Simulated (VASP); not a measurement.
# Ta2N: formation energy of a vacancy on the Ta site, part 4 of 4

Aim: the formation energy and local structure of a vacancy on the Ta site in Ta2N. The start is a computed cell from the Materials Project.

VASP 6.6.1, plane waves and PAW; the level of theory is named at each step.

So far. Step 5 (Relaxing the atoms): The run ended after 3 ionic steps, 0.001 eV below its first step, once the forces on the free atoms met EDIFFG = -0.03. Step 5 (Relaxing the atoms): Energy at zero smearing: -17.48922 eV.

## 6. The defect cell

This step: LDA; plane waves and PAW (Ta, N) (VASP 6.6.1).

System of this step: Ta23N12. The cell holds 35 atoms: 23 Ta and 12 N. Cell: a = 7.142 Å, b = 7.142 Å, c = 17.003 Å, α = 124.1°, β = 124.1°, γ = 96.4°. It derives from Ta2N. Nearest the centre at fractional (0.460, 0.294, 0.167): N29 at 2.15 Å, N24 at 2.15 Å, N26 at 2.15 Å, Ta12 at 2.94 Å, Ta23 at 2.94 Å, Ta14 at 2.94 Å, Ta15 at 3.00 Å, Ta22 at 3.00 Å.

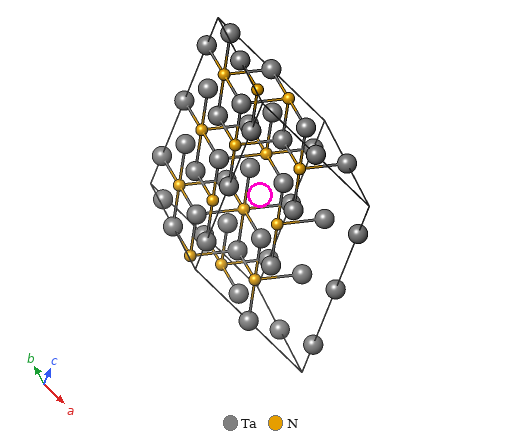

The cell of this step (tantalum grey, nitrogen orange). A ring marks the centre wherever it is empty. Bonds to atoms that aren't drawn are left out. Some periodic images of atoms are drawn too.

The host is treated as a metal, since its gap is under 0.3 eV or closed. The run keeps 2 symmetry operations, which cuts the number of k-points but bars distortions that break them. The atoms relax at the host's fixed cell.

Input file INCAR:

```
SYSTEM = Ta23N12
PREC = Normal
ENCUT = 400
EDIFF = 1E-05
NELM = 120
ISMEAR = 1
SIGMA = 0.2
LREAL = Auto
ALGO = Fast
GGA = CA
NBANDS = 112
LASPH = .TRUE.
LORBIT = 11
LWAVE = .FALSE.
LCHARG = .TRUE.
KPAR = 4
IBRION = 2
NSW = 50
ISIF = 2
EDIFFG = -0.03
POTIM = 0.4
MAXMIX = 40
ISYM = 2
```

Input file POSCAR:

```
Ta23N12
1.0
   -4.6099392967      2.6615496939      4.7619559080
    4.6099392967     -2.6615496939      4.7619559080
    4.6099392969      7.9846490817    -14.2858677240
Ta N
23 12
Direct
    0.9602733800      0.7936067100      0.1666666700
    0.9602733800      0.2936067100      0.3333333300
    0.4602733800      0.7936067100      0.3333333300
    0.4602733800      0.2936067100      0.5000000000
    0.9602733800      0.7936067100      0.5000000000
    0.9602733800      0.2936067100      0.6666666700
    0.4602733800      0.7936067100      0.6666666700
    0.4602733800      0.2936067100      0.8333333300
    0.9602733800      0.7936067100      0.8333333300
    0.9602733800      0.2936067100      0.0000000000
    0.4602733800      0.7936067100      0.0000000000
    0.5397266200      0.7063932900      0.1666666700
    0.0397266200      0.2063932900      0.1666666700
    0.0397266200      0.7063932900      0.3333333300
    0.5397266200      0.2063932900      0.3333333300
    0.5397266200      0.7063932900      0.5000000000
    0.0397266200      0.2063932900      0.5000000000
    0.0397266200      0.7063932900      0.6666666700
    0.5397266200      0.2063932900      0.6666666700
    0.5397266200      0.7063932900      0.8333333300
    0.0397266200      0.2063932900      0.8333333300
    0.0397266200      0.7063932900      0.0000000000
    0.5397266200      0.2063932900      0.0000000000
    0.0000000000      0.0000000000      0.0000000000
    0.5000000000      0.5000000000      0.0000000000
    0.5000000000      0.0000000000      0.1666666700
    0.0000000000      0.5000000000      0.1666666700
    0.0000000000      0.0000000000      0.3333333300
    0.5000000000      0.5000000000      0.3333333300
    0.5000000000      0.0000000000      0.5000000000
    0.0000000000      0.5000000000      0.5000000000
    0.0000000000      0.0000000000      0.6666666700
    0.5000000000      0.5000000000      0.6666666700
    0.5000000000      0.0000000000      0.8333333300
    0.0000000000      0.5000000000      0.8333333300
```

Input file KPOINTS:

```
Automatic mesh
0
Gamma
5 5 5
0 0 0
```

The projector-augmented-wave data sets are Ta and N (LDA family, release 64).

The run is started by

```
$ mpirun -np 4 vasp_std
```

Output:

```text
[banner, memory and clock lines left out]
running    4 mpi-ranks, on    1 nodes
 distrk:  each k-point on    1 cores,    4 groups
 distr:  one band on    1 cores,    1 groups

 POSCAR found type information on POSCAR TaN
 POSCAR found :  2 types and      35 ions
 LDA part: xc-table for (Slater(with rela. corr.)+CA(PZ))
 , standard interpolation
 POSCAR, INCAR and KPOINTS ok, starting setup
 FFT: planning ... GRIDC
 FFT: planning ... GRID_SOFT
 FFT: planning ... GRID
 WAVECAR not read
 entering main loop
       N       E                     dE             d eps       ncg     rms          rms(c)
DAV:   1     0.523406367965E+03    0.52341E+03   -0.68197E+04  8736   0.113E+03
DAV:   2    -0.395945118053E+03   -0.91935E+03   -0.88599E+03 11336   0.240E+02
DAV:   3    -0.475009523769E+03   -0.79064E+02   -0.76540E+02 11616   0.675E+01
DAV:   4    -0.477837740486E+03   -0.28282E+01   -0.27630E+01 11912   0.121E+01
DAV:   5    -0.477932934517E+03   -0.95194E-01   -0.93884E-01 11672   0.198E+00    0.969E+01
RMM:   6    -0.441148846255E+03    0.36784E+02   -0.18423E+02  8757   0.283E+01    0.470E+01
RMM:   7    -0.437703910808E+03    0.34449E+01   -0.23163E+01  8863   0.114E+01    0.169E+01
RMM:   8    -0.437619764182E+03    0.84147E-01   -0.76813E+00  9477   0.588E+00    0.220E+00
RMM:   9    -0.437776231635E+03   -0.15647E+00   -0.20382E+00 10845   0.255E+00    0.118E+00
RMM:  10    -0.437756467813E+03    0.19764E-01   -0.23622E-01 10048   0.947E-01    0.561E-01
RMM:  11    -0.437756641345E+03   -0.17353E-03   -0.92775E-02  9222   0.647E-01    0.458E-01
RMM:  12    -0.437755735008E+03    0.90634E-03   -0.28529E-02 10558   0.324E-01    0.104E-01
RMM:  13    -0.437756573783E+03   -0.83878E-03   -0.76966E-03 10775   0.153E-01    0.137E-01
RMM:  14    -0.437756107523E+03    0.46626E-03   -0.12324E-03  9611   0.747E-02    0.550E-02
RMM:  15    -0.437756147967E+03   -0.40444E-04   -0.16112E-03  9368   0.779E-02    0.414E-02
RMM:  16    -0.437756108776E+03    0.39192E-04   -0.18802E-04  9227   0.343E-02    0.132E-02
RMM:  17    -0.437756110705E+03   -0.19290E-05   -0.67410E-05  7994   0.169E-02
   1 F= -.43775611E+03 E0= -.43775543E+03  d E =-.437756E+03
 curvature:   0.00 expect dE= 0.000E+00 dE for cont linesearch  0.000E+00
 trial: gam= 0.00000 g(F)=  0.434E+00 g(S)=  0.000E+00 ort = 0.000E+00 (trialstep = 0.100E+01)
 search vector abs. value=  0.434E+00
 bond charge predicted
       N       E                     dE             d eps       ncg     rms          rms(c)
DAV:   1    -0.438005399637E+03   -0.24929E+00   -0.35217E+01  8992   0.160E+01    0.189E+00
RMM:   2    -0.438049808792E+03   -0.44409E-01   -0.53770E-01  9238   0.187E+00    0.110E+00
RMM:   3    -0.438042475424E+03    0.73334E-02   -0.21927E-01 10145   0.961E-01    0.495E-01
RMM:   4    -0.438044040868E+03   -0.15654E-02   -0.59185E-02  9432   0.522E-01    0.358E-01
RMM:   5    -0.438041669301E+03    0.23716E-02   -0.16731E-02  9654   0.265E-01    0.886E-02
RMM:   6    -0.438042313354E+03   -0.64405E-03   -0.75408E-03 10605   0.155E-01    0.852E-02
RMM:   7    -0.438042328361E+03   -0.15008E-04   -0.93476E-04 10044   0.628E-02    0.760E-02
RMM:   8    -0.438042206383E+03    0.12198E-03   -0.65695E-04  9406   0.525E-02    0.184E-02
RMM:   9    -0.438042218874E+03   -0.12491E-04   -0.16759E-04 10365   0.245E-02    0.716E-03
RMM:  10    -0.438042219093E+03   -0.21859E-06   -0.16325E-05  5339   0.918E-03
   2 F= -.43804222E+03 E0= -.43804202E+03  d E =-.286108E+00
[... from here on, the cycles between the ionic steps are left out ...]
   3 F= -.43807106E+03 E0= -.43807090E+03  d E =-.314950E+00
   4 F= -.43811259E+03 E0= -.43811226E+03  d E =-.415298E-01
   5 F= -.43811742E+03 E0= -.43811701E+03  d E =-.463557E-01
   6 F= -.43812896E+03 E0= -.43812858E+03  d E =-.115444E-01
   7 F= -.43813103E+03 E0= -.43813068E+03  d E =-.136185E-01
   8 F= -.43813368E+03 E0= -.43813340E+03  d E =-.264615E-02
   9 F= -.43813376E+03 E0= -.43813349E+03  d E =-.272237E-02
 curvature:  -1.03 expect dE=-0.837E-03 dE for cont linesearch -0.100E-05
 trial: gam= 0.27532 g(F)=  0.814E-03 g(S)=  0.000E+00 ort =-0.648E-04 (trialstep = 0.139E+01)
 search vector abs. value=  0.111E-02
 bond charge predicted
       N       E                     dE             d eps       ncg     rms          rms(c)
DAV:   1    -0.438134180718E+03   -0.42446E-03   -0.21561E-01  9352   0.137E+00    0.136E-01
RMM:   2    -0.438134905744E+03   -0.72503E-03   -0.55753E-03  9044   0.180E-01    0.156E-01
RMM:   3    -0.438134377264E+03    0.52848E-03   -0.15946E-03  8936   0.933E-02    0.544E-02
RMM:   4    -0.438134509020E+03   -0.13176E-03   -0.17647E-03  9415   0.813E-02    0.744E-02
RMM:   5    -0.438134421562E+03    0.87458E-04   -0.21471E-04  8901   0.362E-02    0.478E-02
RMM:   6    -0.438134403356E+03    0.18206E-04   -0.15391E-04  9520   0.250E-02    0.259E-02
RMM:   7    -0.438134402391E+03    0.96488E-06   -0.30565E-05  5684   0.115E-02
  10 F= -.43813440E+03 E0= -.43813412E+03  d E =-.645437E-03
 trial-energy change:   -0.000645  1 .order   -0.000627   -0.001106   -0.000147
 step:   1.6018(harm=  1.6018)  dis= 0.00245  next Energy=  -438.134395 (dE=-0.638E-03)
 reached required accuracy - stopping structural energy minimisation
```

The job ended after 44 min (4 MPI ranks of Intel Xeon Platinum 8259CL at 2.50GHz (Skylake/Cascade Lake), shared host; peak memory 3.6 GiB).

From OUTCAR (step 6):

```text
   k-points           NKPTS =     39   k-points in BZ     NKDIM =     39   number of bands    NBANDS=    112

   NELECT =     175.0000    total number of electrons

 E-fermi :   7.5195

 k-point     1 :       0.0000    0.0000    0.0000
  band No.  band energies     occupation
    ...
     83       7.2324      2.06081
     84       7.2662      2.07042
     85       7.2955      2.06702
     86       7.4599      1.48038
     87       7.4633      1.45486
     88       7.6628      0.06905
     89       7.7598     -0.07075
     90       7.8056     -0.06121
     91       7.8401     -0.04586
     92       7.9793     -0.00542
    ...

  Total      -14.4164116    -14.1491657     -7.2835319      0.2314417      0.0524541     -0.0908533
  in kB      -49.4154339    -48.4993896    -24.9659137      0.7933177      0.1797980     -0.3114198
  external PRESSURE =     -40.9602458 kB  Pullay stress =       0.0000000 kB

 POSITION                                       TOTAL-FORCE (eV/Angst)
 -----------------------------------------------------------------------------------
     -0.01482      1.78292      5.96887         0.001490     -0.000860     -0.008540
     -1.52758      4.38735      1.20135        -0.009059     -0.000649     -0.008963
      3.02525      1.78349      1.20561         0.004200      0.000572     -0.005544
      1.53353      4.43234     -3.56094         0.004712      0.006127     -0.000673
      1.52096      4.39020      1.21799         0.009488     -0.004290     -0.001521
      0.01411      7.10439     -3.56055         0.001381     -0.009215      0.000452
      4.61100      4.42023     -3.56055         0.008671      0.003411      0.000452
      3.07483      7.10195     -8.32290        -0.002950     -0.007144     -0.000673
      3.10503      7.13391     -3.54397         0.008459     -0.006072     -0.001521
     -3.10521      1.81141      5.96756         0.001605     -0.003923     -0.005544
      1.58324     -0.87075      5.96330        -0.003968      0.008170     -0.008963
      1.51716      0.89844      3.49647        -0.019159      0.011062     -0.005486
      1.51547      0.89941     -1.18777        -0.004544      0.002624      0.005866
      4.59187      0.92088     -1.19321        -0.000323      0.006468     -0.000235
      0.02599      3.49640     -1.17986        -0.000687      0.004804      0.004645
      3.11935      3.60120     -1.24068         0.014677      0.004320      0.004205
      3.05160      3.51820     -5.96930         0.000828      0.003027      0.000973
      6.12708      3.51594     -5.96038         0.006680     -0.004346      0.003376
      1.55529      6.24357     -5.96038         0.007104     -0.003612      0.003376
      4.58753      6.14416     -6.00263         0.003597     -0.014871      0.004205
      4.62554      6.24433    -10.73125        -0.002208     -0.002230      0.000973
      3.13161     -1.77071      3.58210        -0.004504     -0.001807      0.004645
      3.03507      8.87063    -10.71712        -0.005763     -0.002954     -0.000235
      4.61745      7.94405     -4.78846        -0.003467      0.012462      0.007276
[...]
-----------------------------------------------------------------------------------
    total drift:                               -0.006855      0.003854     -0.027785

  FREE ENERGIE OF THE ION-ELECTRON SYSTEM (eV)
  ---------------------------------------------------
  free  energy   TOTEN  =      -438.1344023914 eV

  energy  without entropy=     -438.1335470356  energy(sigma->0) =     -438.13411727

[... 6 parts as in an earlier step ...]

[... 11 further parts left out ...]
```

The run keeps the 2 symmetry operations of its start, so it cannot find a distortion of lower symmetry.

The steps of the relaxation:

```csv
step,energy less that of the first step (eV),largest force (eV/Å)
1,0.0000,1.1077
2,-0.2861,0.5001
3,-0.3149,0.4265
4,-0.3565,0.1619
5,-0.3613,0.1987
6,-0.3728,0.1191
7,-0.3749,0.0851
8,-0.3776,0.0431
9,-0.3776,0.0468
10,-0.3783,0.0228
```

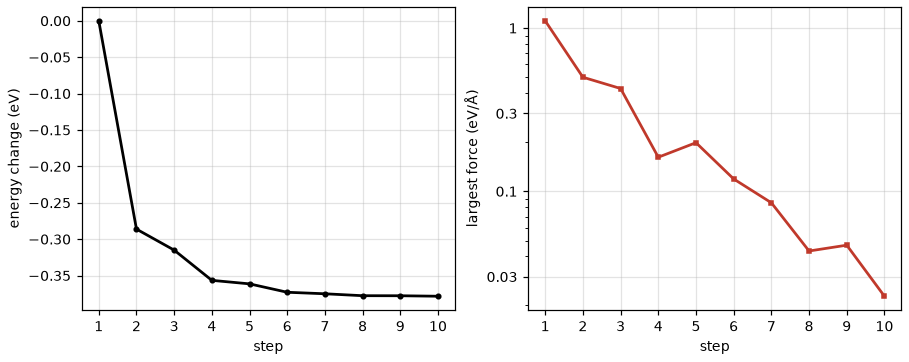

Energy and largest force along the relaxation.

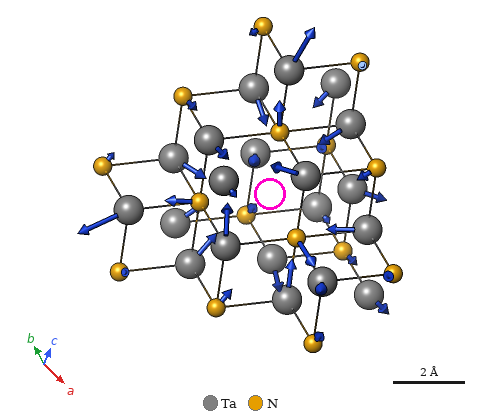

Displacements in the relaxation near the centre, exaggerated; the longest in the cell stands for 0.08 Å. A ring marks the centre wherever it is empty. Bonds to atoms that aren't drawn are left out.

The atoms that moved most (Å):

```csv
atom,dx,dy,dz,length
Ta20,-0.022,-0.066,-0.032,0.077
Ta16,0.046,0.052,-0.032,0.077
N26,-0.050,0.029,-0.032,0.066
Ta15,0.026,-0.052,0.029,0.065
Ta22,0.058,0.004,0.029,0.065
Ta12,-0.019,0.011,-0.057,0.061
Ta2,0.009,-0.049,-0.008,0.050
Ta11,0.047,0.016,-0.008,0.050
```

The relaxed structure:

```cif
data_structure
_symmetry_space_group_name_H-M 'P 1'
_symmetry_Int_Tables_number 1
_cell_length_a 7.1422
_cell_length_b 7.1422
_cell_length_c 17.0027
_cell_angle_alpha 124.069
_cell_angle_beta 124.069
_cell_angle_gamma 96.369
_cell_volume 467.42
loop_
_atom_site_label
_atom_site_type_symbol
_atom_site_fract_x
_atom_site_fract_y
_atom_site_fract_z
_atom_site_occupancy
Ta1 Ta 0.96167 0.79178 0.16667 1
Ta2 Ta 0.95035 0.28972 0.32926 1
Ta3 Ta 0.46163 0.78630 0.33159 1
Ta4 Ta 0.45877 0.29193 0.49950 1
Ta5 Ta 0.95263 0.78771 0.49486 1
Ta6 Ta 0.96078 0.29576 0.66808 1
Ta7 Ta 0.45653 0.79151 0.66525 1
Ta8 Ta 0.46028 0.29344 0.83384 1
Ta9 Ta 0.96807 0.80314 0.83848 1
Ta10 Ta 0.96688 0.29154 0.00175 1
Ta11 Ta 0.46256 0.80193 0.00407 1
Ta12 Ta 0.53591 0.69834 0.16667 1
Ta13 Ta 0.04425 0.20632 0.16667 1
Ta14 Ta 0.04771 0.70827 0.33552 1
Ta15 Ta 0.53295 0.20876 0.32983 1
Ta16 Ta 0.54625 0.71549 0.50743 1
Ta17 Ta 0.03416 0.20017 0.49596 1
Ta18 Ta 0.03467 0.70125 0.66253 1
Ta19 Ta 0.54709 0.21366 0.67080 1
Ta20 Ta 0.52398 0.69321 0.82591 1
Ta21 Ta 0.04629 0.21230 0.83738 1
Ta22 Ta 0.04347 0.71928 0.00351 1
Ta23 Ta 0.54116 0.20172 0.99781 1
N24 N 0.98959 0.99463 0.99659 1
N25 N 0.50372 0.50511 0.00148 1
N26 N 0.50206 0.99119 0.16667 1
N27 N 0.00329 0.49965 0.16667 1
N28 N 0.99929 0.00067 0.33186 1
N29 N 0.49981 0.50484 0.33674 1
N30 N 0.49728 0.99802 0.49813 1
N31 N 0.99521 0.49625 0.49690 1
N32 N 0.00147 0.00111 0.66630 1
N33 N 0.50258 0.50222 0.66704 1
N34 N 0.50288 0.00362 0.83520 1
N35 N 0.00451 0.50555 0.83643 1
```

Numbers from this step:

```yaml
electronic_cycles: 79
electrons: 175
free_energy_toten: -438.1344 eV
energy_at_zero_smearing: -438.1341 eV
fermi_energy: 7.519 eV
```

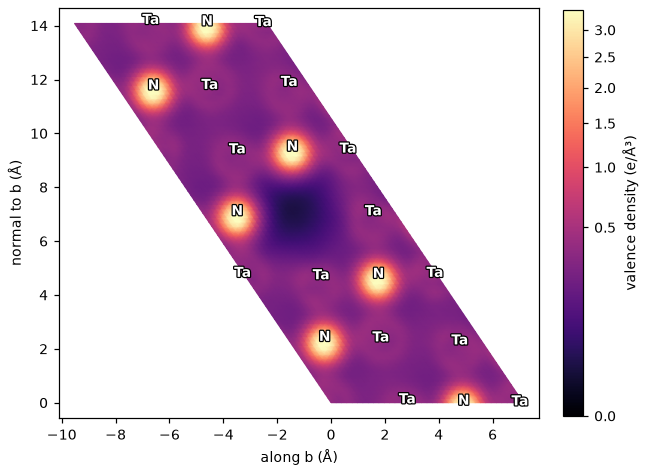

Valence density in the bc plane at fractional x = 0.460, through the centre, with atoms of Ta and N within 0.45 Å of it. It is the smooth field of the valence electrons, not physical close to the nuclei. The colour scale is stretched toward low values.

The run ended after 10 ionic steps, 0.378 eV below its first step, once the forces on the free atoms met EDIFFG = -0.03.

The 3 first neighbours (N) lie 2.15 Å from the site in the perfect crystal and 2.20 Å on average after the relaxation (+2.5 %).

## 7. Formation energies

This step: point defect, LDA; plane waves and PAW (VASP 6.6.1).

No new run; the numbers come from the runs before.

Numbers from this step:

| Property | Result |
| --- | --- |
| formation energy of the neutral defect | 2.600 eV |
| host formation enthalpy | -1.085 eV/atom |

Formation energy:

```csv
formation energy (eV),largest move (Å)
2.6,0.07668
```

The formation energy is the energy of the relaxed defect cell less that of the perfect cell, with each removed atom booked to its reference and each added atom taken from it.

References, in eV an atom: Ta -12.902 (crystal Im-3m) and N -8.745 (N2 molecule). They were run at the supercell's cutoff and functional, without U, and count both elements from their own phases.

## 8. Defect, other settings

This step: LDA; plane waves and PAW (Ta, N) (VASP 6.6.1).

The run is repeated with some settings moved, to see what they change.

Input file INCAR:

```
SYSTEM = Ta23N12
PREC = Normal
ENCUT = 400
EDIFF = 1E-05
NELM = 120
ISMEAR = 0
SIGMA = 0.5
LREAL = Auto
ALGO = Fast
GGA = CA
NBANDS = 112
LASPH = .FALSE.
LORBIT = 11
LWAVE = .FALSE.
LCHARG = .FALSE.
KPAR = 4
ISYM = 0
```

Input file POSCAR:

```
Ta23N12
1.0
   -4.6099392967      2.6615496939      4.7619559080
    4.6099392967     -2.6615496939      4.7619559080
    4.6099392969      7.9846490817    -14.2858677240
Ta N
23 12
Direct
    0.9616660290      0.7917838761      0.1666666700
    0.9503491324      0.2897194964      0.3292627852
    0.4616345900      0.7862950848      0.3315850159
    0.4587667307      0.2919289888      0.4994953329
    0.9526333845      0.7877076721      0.4948554141
    0.9607808403      0.2957597059      0.6680825009
    0.4565333478      0.7915122134      0.6652508391
    0.4602807319      0.2934429900      0.8338379971
    0.9680671423      0.8031414299      0.8384779159
    0.9668795322      0.2915400270      0.0017483141
    0.4625607668      0.8019311308      0.0040705448
    0.5359059082      0.6983447159      0.1666666700
    0.0442493334      0.2063223141      0.1666666700
    0.0477116061      0.7082728761      0.3355185723
    0.5329511881      0.2087623903      0.3298269442
    0.5462532424      0.7154850426      0.5074257728
    0.0341615600      0.2001674666      0.4959558836
    0.0346726508      0.7012462394      0.6625284876
    0.5470871982      0.2136607867      0.6708048524
    0.5239759238      0.6932077241      0.8259075572
    0.0462939092      0.2122998159      0.8373774464
    0.0434703455      0.7192815477      0.0035063858
    0.5411558793      0.2017171494      0.9978147577
    0.9895904501      0.9946253128      0.9965936750
    0.5037190244      0.5051082350      0.0014778149
    0.5020635592      0.9911899432      0.1666666700
    0.0032867397      0.4996504734      0.1666666700
    0.9992855795      0.0006747902      0.3318555151
    0.4998094252      0.5048442879      0.3367396550
    0.4972751871      0.9980172058      0.4981320907
    0.9952129204      0.4962495810      0.4969006773
    0.0014698130      0.0011104810      0.6662955595
    0.5025831446      0.5022238125      0.6670377805
    0.5028789151      0.0036209338      0.8352012393
    0.0045108887      0.5055475493      0.8364326527
```

Input file KPOINTS:

```
Automatic mesh
0
Monkhorst-Pack
5 5 5
0 0 0
```

The run is started by

```
$ mpirun -np 4 vasp_std
```

Output:

```text
[... set-up lines as in an earlier step ...]
 entering main loop
       N       E                     dE             d eps       ncg     rms          rms(c)
DAV:   1     0.523725836635E+03    0.52373E+03   -0.68203E+04 14112   0.113E+03
DAV:   2    -0.397059867454E+03   -0.92079E+03   -0.88841E+03 18288   0.240E+02
DAV:   3    -0.476342822440E+03   -0.79283E+02   -0.76926E+02 18720   0.676E+01
DAV:   4    -0.479194358410E+03   -0.28515E+01   -0.27829E+01 19208   0.121E+01
[...]
RMM:  16    -0.438949453842E+03    0.59145E-04   -0.22508E-04 17089   0.372E-02    0.138E-02
RMM:  17    -0.438949456983E+03   -0.31409E-05   -0.10135E-04 16744   0.204E-02    0.548E-03
RMM:  18    -0.438949457624E+03   -0.64135E-06   -0.11843E-05 10538   0.773E-03
   1 F= -.43894946E+03 E0= -.43812978E+03  d E =-.163935E+01
```

Wall time 16 min (4 MPI ranks); peak memory 5 GiB.

The run was stopped at its time limit, and its numbers are not used.

## 9. Results

```json
{
  "formation energy at charge 0": "2.600 eV",
  "host formation enthalpy": "-1.08 eV/atom"
}
```

**Reading.** A vacancy on the Ta site costs 2.60 eV, with every exchanged atom at the energy of its element. The 3 first neighbours (N) lie 2.15 Å from the site in the perfect crystal and 2.20 Å on average after the relaxation (+2.5 %). With metallic smearing the value can move by tenths of an eV with the k mesh. The supercell of 36 atoms is small, so interactions between images remain.

[Lines on the potential files, build, host, timing and source positions are cut from VASP's logs without a mark.]

[Logs are printed without paths, hosts, clocks, repeated set-up lines and the standing remarks that a program may print on its own settings, such as how far it seeks lower states.]

[Hosts, paths, dates, database ids (printed as entryN), source tags and the programs' standing remarks are cut or masked in the printed files.]

[Runs that stopped without an error message from VASP are left out.]

[In band tables of VASP the shares of atoms and orbitals are scaled to a sum of 1 inside the atoms' spheres.]
